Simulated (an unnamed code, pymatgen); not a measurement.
# Which functional gets the lattice constants of ThTe right?

ThTe, cubic, space group Pm3̄m (No. 221); a = 3.824 Å, as measured (Plutonium 1965, Proc. Int. Conf. 1965 1975, 649 (1976)). The cell and the atoms were relaxed at zero pressure with four functionals in the unnamed code.

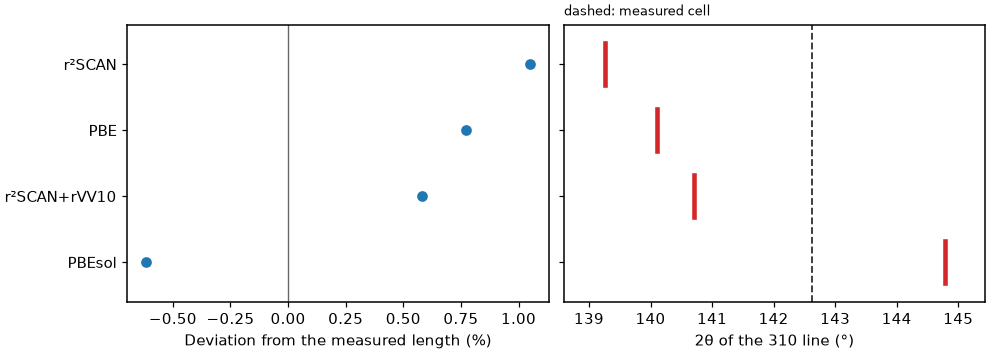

PBEsol and r²SCAN+rVV10 come closest to the measured volume (−1.8 % and +1.8 %); PBEsol gives the smallest cell (−1.8 %) and r²SCAN the largest (+3.2 %). The dispersion correction in r²SCAN+rVV10 makes the cell's volume 1.4 % smaller than with r²SCAN alone. In a powder pattern that matters: with Cr Kα radiation (2.2910 Å) the (310) line stands at 142.62° for the measured cell and between 139.26° and 144.78° for the computed ones, a smaller cell giving the larger angle. The computed cells leave out thermal expansion and zero-point motion, which usually make a real cell slightly larger; the temperature of the measurement isn't recorded.

| functional | a (Å) | volume (%) |
| --- | --- | --- |
| measured | 3.824 |  |
| PBEsol | 3.800 | −1.8 |
| r²SCAN+rVV10 | 3.846 | +1.8 |
| PBE | 3.854 | +2.3 |
| r²SCAN | 3.864 | +3.2 |

Run times and hardware (ThTe), all on 2 threads of Arm Neoverse N1, shared host:

| program | run | level | atoms | k-mesh | cutoff | wall time |
| --- | --- | --- | --- | --- | --- | --- |
| pymatgen | X-ray powder pattern | – | – | – | – | 2.5 s |
| unnamed code | cell relaxation | PBEsol | 2 | 9×9×9 | 420 eV | 11 s |
| unnamed code | cell relaxation | r2SCAN | 2 | 9×9×9 | 500 eV | 25 s |
| unnamed code | cell relaxation | r2SCAN+rVV10 | 2 | 9×9×9 | 500 eV | 34 s |
| unnamed code | cell relaxation | PBE | 2 | 9×9×9 | 420 eV | 9.9 s |
